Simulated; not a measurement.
# Zn (P6_3/mmc): electron–phonon coupling and resistivity, part 2 of 3

Aim: how strongly do electrons couple to phonons in Zn (P6_3/mmc), and what resistivity does that give?

DFT PBE, scalar-relativistic, plane waves, PAW; PAW set soft_1.

So far. Step 2 (Relaxing cell and atoms): The largest force is now zero by symmetry and the largest stress component 0.033 GPa. Step 3 (Tight relaxation): The largest force is now zero by symmetry and the largest stress component 0.0055 GPa, small enough for phonons. The relaxed cell has a = 2.620, c = 5.206 Å (conventional setting).

### Step 4. Resistivity: q 3×3×2, k 9×9×4, scattering 18×18×8

Phonons, couplings and the Boltzmann equation in one run.

input.yaml

```yaml
crystal:
  lattice:
    - [2.6202770923, 0.0, 0.0]
    - [-1.3101385462, 2.2692265269, 0.0]
    - [0.0, 0.0, 5.205880982]
  atoms:
    - { symbol: Zn, position: [0.3333333333, 0.6666666667, 0.25] }
    - { symbol: Zn, position: [0.6666666667, 0.3333333333, 0.75] }
kpoints:
  mp_grid: { grid: [9, 9, 4] }
hamiltonian:
  xc: pbe
  pseudopotentials: { kind: paw, paw: { folder: soft_1 } }
scf:
  occupations: { method: methfessel_paxton, width: 0.2 }
output:
  eigenvalues: true
phonons:
  method: dfpt
  qmesh: [3, 3, 2]
  temperatures: { t_max: 1000, t_step: 50 }
  qpath:
    path:
      - [[0.0, 0.0, 0.0], [0.5, 0.0, 0.0], [0.33333333, 0.33333333, 0.0], [0.0, 0.0, 0.0], [0.0, 0.0, 0.5], [0.5, 0.0, 0.5], [0.33333333, 0.33333333, 0.5], [0.0, 0.0, 0.5]]
      - [[0.5, 0.0, 0.5], [0.5, 0.0, 0.0]]
    npoints: 6
  electrical_resistivity:
    mesh: [18, 18, 8]
    temperatures: [20.0, 50.0, 80.0, 100.0, 150.0, 200.0, 273.0, 300.0, 400.0, 500.0, 600.0, 800.0]
  superconductivity: { mesh: [18, 18, 8] }
```

Launch:

```
> dft run input.yaml --threads 16 --pin off --max-ram 92160MiB --backend cuda --events-out ev --progress --plain --runs-dir out --max-vram 78GiB
```

Numbers of over 12 decimals in the logs are rounded to 6 here.

What it wrote:

```text
[...]
Crystal: 2 atoms, lattice volume = 30.954 Å³
Basis set: ecut = 420 eV, 623 PW (Γ), exchange–correlation on 36×36×72 points (8 copies of the dense FFT grid, shifted against one another)
Bands: 16, of which v1, the nominal top of the filled ones, is band 12 counted from 1 (11 counted from 0)
Symmetry: 24 space group operations
k-points: 36 of 324
[...]
SCF iter   1: F=—  HF=-6638.263819 eV  |F-HF|=—  |Δ(HF+E_count)|=         —  Δρ=5.57e-2  dr2=7.60e-1  ethr=3.10e-3  ⟨swp⟩=5.5  Hψ=3217  notcnv=0
[...]
SCF iter   2: F=—  HF=-6638.139494 eV  |F-HF|=—  |Δ(HF+E_count)|=   1.24e-1  S|Δr|=    0.00e0  Δρ=4.02e-2  dr2=1.82e-1  ethr=3.10e-3  ⟨swp⟩=2.0  Hψ=1428  notcnv=0
[...]
SCF iter   8: F=-6638.055912 eV  HF=-6638.055912 eV  |F-HF|=1.82e-12  |Δ(HF+E_count)|=  8.51e-10  S|Δr|=    0.00e0  Δρ=1.65e-7  dr2=6.30e-12  ethr=1.00e-12  ⟨swp⟩=8.5  Hψ=4590  notcnv=0
SCF 1 converged in 8 iterations: F = -6638.055912 eV  dr2 = 6.30e-12
[...]
NSCF: frozen V_eff on 36 k-points, pencils in batches of 32, up to order 64
[...]
NSCF: frozen V_eff on 36 k-points
[...]
DFPT response loops at q = (0, 0, 0) (fractional): preconditioner auto → Kerker (q_TF=auto, 2.615 Å⁻¹) (partly filled bands, converged f_vac=0.000); β = 1.00, the filter's whole step (`scf.mixing.beta` (0.50) is not read by the response loops under this deck's `scf.mixing.preconditioner`; to damp them name `kerker` or `kerker_dos`, under which they read `scf.mixing.beta`, and type it under 1.00, their step now; both keys bind the ground state too); Anderson in place of MSR1; while a model of the screening serves, it and β = 1 on shorter waves in the place of filter and β
[...]
SCF iter   1: F=—  HF=-6638.263819 eV  |F-HF|=—  |Δ(HF+E_count)|=         —  Δρ=5.57e-2  dr2=7.60e-1  ethr=3.10e-3  ⟨swp⟩=5.5  Hψ=3217  notcnv=0
[...]
SCF iter   5: F=—  HF=-6638.055848 eV  |F-HF|=—  |Δ(HF+E_count)|=   2.40e-4  S|Δr|=    0.00e0  Δρ=5.18e-4  dr2=4.06e-5  ethr=2.75e-6  ⟨swp⟩=2.1  Hψ=1012  notcnv=0
[...]
SCF 2 converged in 8 iterations: F = -6638.055912 eV  dr2 = 6.32e-12
[...]
SCF converged after 8 iterations
[...]
mean free path at 50 K (of a tensor a third of its trace): 77.1 nm by what each carries, 69.1 by the Fermi surface alone
  Hall coefficient in a weak field at 50 K (a third of the trace): 8.172e-11 m³/C (as a tensor it moves by 11.2 % between the two finest meshes); by each state's relaxation time: 1.288e-10 m³/C; by a constant relaxation time: 1.834e-12 m³/C
[...]
the resistivity times a path that all electrons share, by the Fermi surface of the deck's mesh alone (a third of the trace): 1.003e-15 Ω·m²
  not converged in the mesh (λ; λ_tr; the resistivity at 20 K by 14.41 %; the resistivity at 50 K by 17.64 %; the resistivity at 80 K by 18.39 %; the resistivity at 100 K by 18.63 %; the resistivity at 150 K by 19.04 %; the resistivity at 200 K by 19.35 %; the resistivity at 273 K by 19.70 %; the resistivity at 300 K by 19.81 %; the resistivity at 400 K by 20.16 %; the resistivity at 500 K by 20.47 %; the resistivity [...]
  vibrations of 18 cells: unjudged by the run; compare a larger repeat
  the changes of the potential over all sites missed a rigid shift's by 0.00 % (the site terms' by 0.00 %)
  at the force constants' own smearing the fine mesh and the k-points of their solves give squared frequencies that differ by 52.6 % of the larger at the most, at (0, 0, -0.5)
--- Superconductivity: potentials and phonons of a 3×3×2 supercell ---
           mesh         λ    ħω_log (meV)  μ* declared at (meV)
        18×18×8    0.8103           6.710                9.750
          9×9×4    0.8563           6.573                9.452
  λ by the species' shares of the modes' patterns: Zn 0.8103
  with the Fermi level up to 27.5 meV (the hardest mode) off, states and modes as they are: density of states 0.2047 to 0.2171 /eV of one spin and cell, λ 0.7942 to 0.8133
  transition temperature on the deck's mesh (K), isotropic and anisotropic, restricted to the Fermi surface (FSR) and over the full bandwidth (FBW), and the last with the density of states resolved in a narrower window:
        μ*   McMillan   Allen–Dynes      iso. FSR      iso. FBW    aniso. FSR    aniso. FBW  narrow window
      0.08      4.240         4.492         4.131         4.132         4.485         4.486          4.485
      0.10      3.745         3.945         3.566         3.567         3.940         3.942          3.941
      0.12      3.268         3.427         3.045         3.046         3.437         3.438          3.438
      0.13      3.038         3.179         2.802         2.802         3.201         3.202          3.202
      0.14      2.814         2.939         2.570         2.570         2.976         2.976          2.976
      0.16      2.385         2.482         2.141         2.139         2.556         2.555          2.556
      0.20      1.616         1.672         1.420         1.415         1.839         1.835          1.838
  isotope coefficients −∂ln Tc/∂ln M under μ* = 0.13, the force constants as they are, of the isotropic transitions restricted to the Fermi surface and over the full bandwidth: Zn 0.428 and 0.429
  gaps at the Fermi level over the full bandwidth under μ* = 0.1, 0.985 K: 0.308 to 0.847 meV
[...]
not converged in the mesh (λ, the transition temperature): between neighbouring meshes, the two finest first, λ moves by 5.67 % and the anisotropic transition temperature over the full bandwidth at μ* = 0.13 by 14.70 %; converged means that the two finest part by at most 2.00 % and 5.00 %
  vibrations of 18 cells: unjudged by the run; compare a larger repeat
[...]
```

Wall time 28 s (1 × NVIDIA GB200 with 16 threads of Arm Neoverse V2, shared host); peak memory 4.8 GiB.

Reading the cycles: dr2 is the Hartree energy of the density residual (eV), the measure of convergence; HF is the Harris–Foulkes estimate of the energy, which meets the free energy F at convergence.

This step gave:

```yaml
zero_point_energy: 0.04255 eV/cell
share_of_imaginary_modes_in_the_plain_interpolation_between_solved_wavevectors: 0
highest_frequency_solved_or_plainly_interpolated: 218.1 cm⁻¹
debye_temperature_second_moment: 237 K
resistivity_at_300_k: 11.8 μΩ cm, mean of the axes
coupling_constant_lambda: 0.8103
density_of_states_at_the_fermi_level: 0.2133 states/eV a spin and cell
log_mean_phonon_energy_omega_log: 6.71 meV
transport_coupling_constant_lambda_tr: 0.6404, 0.6404, 1.104 (xx, yy, zz)
drude_plasma_energy: 8.148, 8.148, 9.454 eV (xx, yy, zz)
resistivity_times_mean_free_path: 10.39, 10.39, 9.3 × 10⁻¹⁶ Ω m² (xx, yy, zz)
second_moment_phonon_energy_omega: 9.75 meV
coupling_lambda_by_branch: 0.374, 0.273, 0.0385, 0.0307, 0.0443, 0.0493 (branches by rank of frequency)
```

The Eliashberg function α²F has structure finer than the step of the table below, so its rows give means over 2 meV, whole bins alone (the curve runs from 0.107 to 27.4 meV). Peaks (meV: height): α²F 4.6: 0.589, 24.8: 0.267; α²F tr 4.6: 0.662, 24.8: 0.232.

The Eliashberg function α²F by phonon energy; means over each step:

| phonon energy (meV) | α²F | α²F tr |
| --- | --- | --- |
| 2 | 0.00464 | 0.00134 |
| 4 | 0.294 | 0.324 |
| 6 | 0.377 | 0.409 |
| 8 | 0.197 | 0.158 |
| 10 | 0.0992 | 0.0597 |
| 12 | 0.0460 | 0.0341 |
| 14 | 0.0588 | 0.0464 |
| 16 | 0.0785 | 0.0717 |
| 18 | 0.0768 | 0.0647 |
| 20 | 0.0658 | 0.0504 |
| 22 | 0.0499 | 0.0379 |
| 24 | 0.141 | 0.119 |
| 26 | 0.122 | 0.106 |

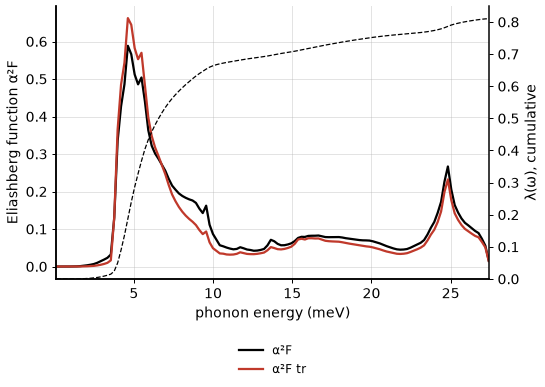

Eliashberg function α²F against phonon energy. The dashed line is the running λ.

Resistivity, by row:

| T (K) | ρ_xx (μΩ cm) | ρ_yy | ρ_zz | ρ by Ziman's lowest order, mean | ρ by relaxation times, mean | within 2 % of the coarser mesh |
| --- | --- | --- | --- | --- | --- | --- |
| 20 | 0.2293 | 0.2293 | 0.3123 | 0.3418 | 0.2636 | no |
| 50 | 1.324 | 1.324 | 1.853 | 1.652 | 1.561 | no |
| 80 | 2.508 | 2.508 | 3.357 | 3.002 | 2.94 | no |
| 100 | 3.299 | 3.299 | 4.336 | 3.894 | 3.856 | no |
| 150 | 5.236 | 5.236 | 6.729 | 6.085 | 6.099 | no |
| 200 | 7.129 | 7.129 | 9.075 | 8.236 | 8.29 | no |
| 273 | 9.849 | 9.849 | 12.46 | 11.34 | 11.44 | no |
| 300 | 10.85 | 10.85 | 13.7 | 12.48 | 12.59 | no |
| 400 | 14.52 | 14.52 | 18.28 | 16.67 | 16.85 | no |
| 500 | 18.18 | 18.18 | 22.83 | 20.85 | 21.07 | no |
| 600 | 21.81 | 21.81 | 27.36 | 25 | 25.28 | no |
| 800 | 29.06 | 29.06 | 36.42 | 33.29 | 33.67 | no |

The run reports squared frequencies that differ by up to 53 % between the solve mesh and the fine mesh. By its own test the run is not converged in the mesh. λ = 0.810 and 11.8 μΩ cm at 300 K. The run's own test puts 20 % between its two finest meshes on the component of the resistivity at 300 K that moves most, so it is not converged.

### Step 5. Coupling and resistivity: q 3×3×2, k 12×12×6, scattering 24×24×8

The next rung changes the k mesh of the density and its response; the scattering mesh, which samples the Fermi surface.

Changes to input.yaml since step 4:

```diff
@@ -9,3 +9,3 @@
 kpoints:
-  mp_grid: { grid: [9, 9, 4] }
+  mp_grid: { grid: [12, 12, 6] }
 hamiltonian:
@@ -27,4 +27,4 @@
   electrical_resistivity:
-    mesh: [18, 18, 8]
+    mesh: [24, 24, 8]
     temperatures: [20.0, 50.0, 80.0, 100.0, 150.0, 200.0, 273.0, 300.0, 400.0, 500.0, 600.0, 800.0]
-  superconductivity: { mesh: [18, 18, 8] }
+  superconductivity: { mesh: [24, 24, 8] }
```

What it wrote:

```text
[...]
Crystal: 2 atoms, lattice volume = 30.954 Å³
Basis set: ecut = 420 eV, 623 PW (Γ), exchange–correlation on 36×36×72 points (8 copies of the dense FFT grid, shifted against one another)
Bands: 16, of which v1, the nominal top of the filled ones, is band 12 counted from 1 (11 counted from 0)
Symmetry: 24 space group operations
k-points: 76 of 864
[...]
0.12      3.691         3.894         3.467         3.468         3.867         3.866          3.866
      0.13      3.459         3.640         3.216         3.216         3.626         3.625          3.625
      0.14      3.231         3.393         2.975         2.975         3.394         3.393          3.394
      0.16      2.791         2.919         2.525         2.525         2.960         2.959          2.960
      0.20      1.985         2.063         1.754         1.754         2.207         2.206          2.207
[...]
vibrations of 18 cells: unjudged by the run; compare a larger repeat
[...]
[key lines of the parts left out:]
SCF converged after 9 iterations
```

It took 38 s on 1 × NVIDIA GB200 with 16 threads; peak memory 4.8 GiB; 5.1 min of CPU time.

Numbers from this step:

| Item | Value |
| --- | --- |
| zero point energy | 0.04332 eV/cell |
| highest frequency, solved or plainly interpolated | 221.4 cm⁻¹ |
| Debye temperature (second moment) | 242 K |
| resistivity at 300 K | 12.48 μΩ cm, mean of the axes |
| coupling constant λ | 0.8712 |
| density of states at the Fermi level | 0.22 states/eV a spin and cell |
| log mean phonon energy ħω_log | 6.502 meV |
| transport coupling constant λ_tr | 0.6978, 0.6978, 1.199 (xx, yy, zz) |
| Drude plasma energy | 8.35, 8.35, 9.485 eV (xx, yy, zz) |
| resistivity times mean free path | 9.872, 9.872, 9.177 × 10⁻¹⁶ Ω m² (xx, yy, zz) |
| second-moment phonon energy ħω₂ | 9.656 meV |
| coupling λ by branch | 0.406, 0.294, 0.041, 0.0331, 0.046, 0.051 (branches by rank of frequency) |

The run reports squared frequencies that differ by up to 28 % between the solve mesh and the fine mesh. By its own test the run is not converged in the mesh. λ = 0.871 and 12.5 μΩ cm at 300 K, against 0.810 and 11.8 in the run with q 3×3×2, k 9×9×4, scattering 18×18×8 (+7.5 % and +5.8 %). N(E_F) moves by +3.1 % and the coupling-weighted phonon energy by -1.0 %; λ goes as N/ω², which would give +5.2 % if the matrix elements stayed.

### Step 6. Electron–phonon run: q 6×6×3, k 18×18×6, scattering 24×24×12

The next rung changes the q mesh, which sets the reach of the force constants and couplings; the k mesh of the density and its response; the scattering mesh, which samples the Fermi surface.

input.yaml, the sections that differ from step 5:

```yaml
kpoints:
  mp_grid: { grid: [18, 18, 6] }
phonons:
  method: dfpt
  qmesh: [6, 6, 3]
  temperatures: { t_max: 1000, t_step: 50 }
  qpath:
    path:
      - [[0.0, 0.0, 0.0], [0.5, 0.0, 0.0], [0.33333333, 0.33333333, 0.0], [0.0, 0.0, 0.0], [0.0, 0.0, 0.5], [0.5, 0.0, 0.5], [0.33333333, 0.33333333, 0.5], [0.0, 0.0, 0.5]]
      - [[0.5, 0.0, 0.5], [0.5, 0.0, 0.0]]
    npoints: 6
  electrical_resistivity:
    mesh: [24, 24, 12]
    temperatures: [20.0, 50.0, 80.0, 100.0, 150.0, 200.0, 273.0, 300.0, 400.0, 500.0, 600.0, 800.0]
  superconductivity: { mesh: [24, 24, 12] }
# crystal, hamiltonian, scf, output: as in step 5
```

What it wrote:

```text
[...]
Crystal: 2 atoms, lattice volume = 30.954 Å³
Basis set: ecut = 420 eV, 623 PW (Γ), exchange–correlation on 36×36×72 points (8 copies of the dense FFT grid, shifted against one another)
Bands: 16, of which v1, the nominal top of the filled ones, is band 12 counted from 1 (11 counted from 0)
Symmetry: 24 space group operations
k-points: 148 of 1944
[...]
0.12      3.646         3.855         3.429         3.429         3.813         3.811          3.812
      0.13      3.423         3.610         3.187         3.187         3.580         3.579          3.579
      0.14      3.205         3.371         2.955         2.955         3.357         3.356          3.356
      0.16      2.781         2.914         2.521         2.521         2.939         2.938          2.938
      0.20      2.002         2.083         1.772         1.774         2.210         2.210          2.210
[...]
vibrations of 108 cells: unjudged by the run; compare a larger repeat
[...]
[key lines of the parts left out:]
SCF converged after 9 iterations
```

It took 1.9 min on 1 × NVIDIA GB200 with 16 threads; peak memory 8.8 GiB; 9.4 min of CPU time.

Numbers from this step:

| Quantity | Value |
| --- | --- |
| zero point energy | 0.04228 eV/cell |
| highest frequency, solved or plainly interpolated | 223.8 cm⁻¹ |
| Debye temperature (second moment) | 239 K |
| resistivity at 300 K | 12.8 μΩ cm, mean of the axes |
| coupling constant λ | 0.8887 |
| density of states at the Fermi level | 0.2141 states/eV a spin and cell |
| log mean phonon energy ħω_log | 6.174 meV |
| transport coupling constant λ_tr | 0.7053, 0.7053, 1.255 (xx, yy, zz) |
| Drude plasma energy | 8.316, 8.316, 9.537 eV (xx, yy, zz) |
| resistivity times mean free path | 10.1, 10.1, 8.956 × 10⁻¹⁶ Ω m² (xx, yy, zz) |
| second-moment phonon energy ħω₂ | 9.357 meV |
| coupling λ by branch | 0.434, 0.292, 0.0374, 0.0312, 0.0445, 0.0491 (branches by rank of frequency) |

The Eliashberg function α²F has structure finer than the step of the table below, so its rows give means over 1 meV, whole bins alone (the curve runs from 0.108 to 27.5 meV). Peaks (meV: height): α²F 4.0: 0.749, 24.7: 0.271; α²F tr 4.0: 0.926, 24.7: 0.230.

Eliashberg function α²F against phonon energy; means over each step:

| phonon energy (meV) | α²F | α²F tr |
| --- | --- | --- |
| 1 | 2.3e-4 | 7.3e-5 |
| 2 | 0.00440 | 0.00147 |
| 3 | 0.0474 | 0.0418 |
| 4 | 0.539 | 0.638 |
| 5 | 0.471 | 0.509 |
| 6 | 0.292 | 0.303 |
| 7 | 0.225 | 0.207 |
| 8 | 0.179 | 0.134 |
| 9 | 0.147 | 0.0902 |
| 10 | 0.0821 | 0.0451 |
| 11 | 0.0436 | 0.0305 |
| 12 | 0.0409 | 0.0296 |
| 13 | 0.0499 | 0.0362 |
| 14 | 0.0542 | 0.0421 |
| 15 | 0.0635 | 0.0601 |
| 16 | 0.0774 | 0.0723 |
| 17 | 0.0781 | 0.0693 |
| 18 | 0.0770 | 0.0650 |
| 19 | 0.0783 | 0.0633 |
| 20 | 0.0749 | 0.0574 |
| 21 | 0.0599 | 0.0423 |
| 22 | 0.0470 | 0.0344 |
| 23 | 0.0699 | 0.0544 |
| 24 | 0.161 | 0.136 |
| 25 | 0.194 | 0.163 |
| 26 | 0.111 | 0.0934 |

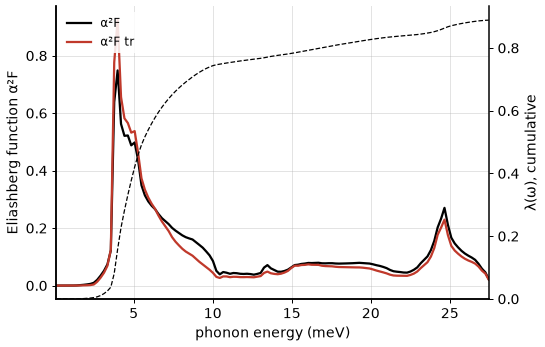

Eliashberg function α²F against phonon energy. The dashed line is the running λ.

By its own test the run is not converged in the mesh. λ = 0.889 and 12.8 μΩ cm at 300 K, against 0.871 and 12.5 in the run with q 3×3×2, k 12×12×6, scattering 24×24×8 (+2.0 % and +2.6 %).

### Step 7. Electron–phonon run: q 6×6×3, k 24×24×9, scattering 36×36×16

The next rung changes the k mesh of the density and its response; the scattering mesh, which samples the Fermi surface.

Changes to input.yaml since step 6:

```diff
@@ -9,3 +9,3 @@
 kpoints:
-  mp_grid: { grid: [18, 18, 6] }
+  mp_grid: { grid: [24, 24, 9] }
 hamiltonian:
@@ -27,4 +27,4 @@
   electrical_resistivity:
-    mesh: [24, 24, 12]
+    mesh: [36, 36, 16]
     temperatures: [20.0, 50.0, 80.0, 100.0, 150.0, 200.0, 273.0, 300.0, 400.0, 500.0, 600.0, 800.0]
-  superconductivity: { mesh: [24, 24, 12] }
+  superconductivity: { mesh: [36, 36, 16] }
```

What it wrote:

```text
[...]
Crystal: 2 atoms, lattice volume = 30.954 Å³
Basis set: ecut = 420 eV, 623 PW (Γ), exchange–correlation on 36×36×72 points (8 copies of the dense FFT grid, shifted against one another)
Bands: 16, of which v1, the nominal top of the filled ones, is band 12 counted from 1 (11 counted from 0)
Symmetry: 24 space group operations
k-points: 305 of 5184
[...]
0.20      1.890         1.964         1.671         1.673         2.098         2.099          2.098
[...]
converged in the mesh: between neighbouring meshes, the two finest first, λ moves by 0.51 % and 7.58 % and the anisotropic transition temperature over the full bandwidth at μ* = 0.13 by 1.78 % and 14.22 %; converged means that the two finest part by at most 2.00 % and 5.00 %
  vibrations of 108 cells: unjudged by the run; compare a larger repeat
[...]
[key lines of the parts left out:]
SCF converged after 9 iterations
```

It took 2.1 min on 1 × NVIDIA GB200 with 16 threads; peak memory 8.9 GiB; 18 min of CPU time.

Numbers from this step:

| Quantity | Value |
| --- | --- |
| zero point energy | 0.04229 eV/cell |
| highest frequency, solved or plainly interpolated | 222.5 cm⁻¹ |
| Debye temperature (second moment) | 240 K |
| resistivity at 300 K | 12.24 μΩ cm, mean of the axes |
| coupling constant λ | 0.8681 |
| density of states at the Fermi level | 0.2126 states/eV a spin and cell |
| log mean phonon energy ħω_log | 6.26 meV |
| transport coupling constant λ_tr | 0.681, 0.681, 1.238 (xx, yy, zz) |
| Drude plasma energy | 8.507, 8.507, 9.54 eV (xx, yy, zz) |
| resistivity times mean free path | 9.876, 9.876, 8.898 × 10⁻¹⁶ Ω m² (xx, yy, zz) |
| second-moment phonon energy ħω₂ | 9.449 meV |
| coupling λ by branch | 0.425, 0.284, 0.0364, 0.0303, 0.0435, 0.0488 (branches by rank of frequency) |

Phonon-limited, linearised Boltzmann equation on a 36x36x16 mesh. Table of resistivity by temperature; values in μΩ cm:

| temperature (K) | along x | along z |
| --- | --- | --- |
| 20 | 0.259 | 0.395 |
| 50 | 1.34 | 2.08 |
| 80 | 2.50 | 3.71 |
| 100 | 3.27 | 4.79 |
| 150 | 5.18 | 7.42 |
| 200 | 7.06 | 10.0 |
| 273 | 9.78 | 13.8 |
| 300 | 10.8 | 15.2 |
| 400 | 14.4 | 20.3 |
| 500 | 18.1 | 25.4 |
| 600 | 21.8 | 30.5 |
| 800 | 29.1 | 40.6 |

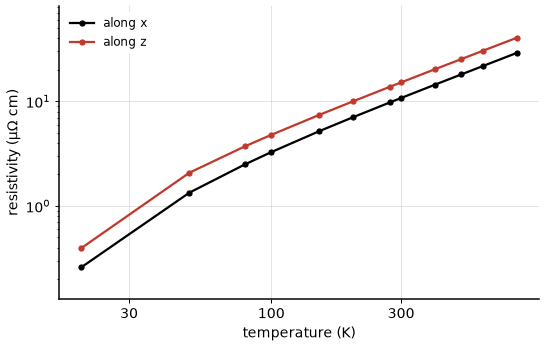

Resistivity against temperature.

By its own test the run is not converged in the mesh. λ = 0.868 and 12.2 μΩ cm at 300 K, against 0.889 and 12.8 in the run with q 6×6×3, k 18×18×6, scattering 24×24×12 (-2.3 % and -4.4 %). The run's own test puts 10 % between its two finest meshes on the component of the resistivity at 300 K that moves most, more than that change.

(Part 2 of 3 ends here.)

[Logs are printed without paths, hosts, clocks, repeated set-up lines and the standing remarks that a program may print on its own settings, such as how far it seeks lower states.]

[Hosts, paths, dates, database ids (printed as entryN), source tags and the programs' standing remarks are cut or masked in the printed files.]
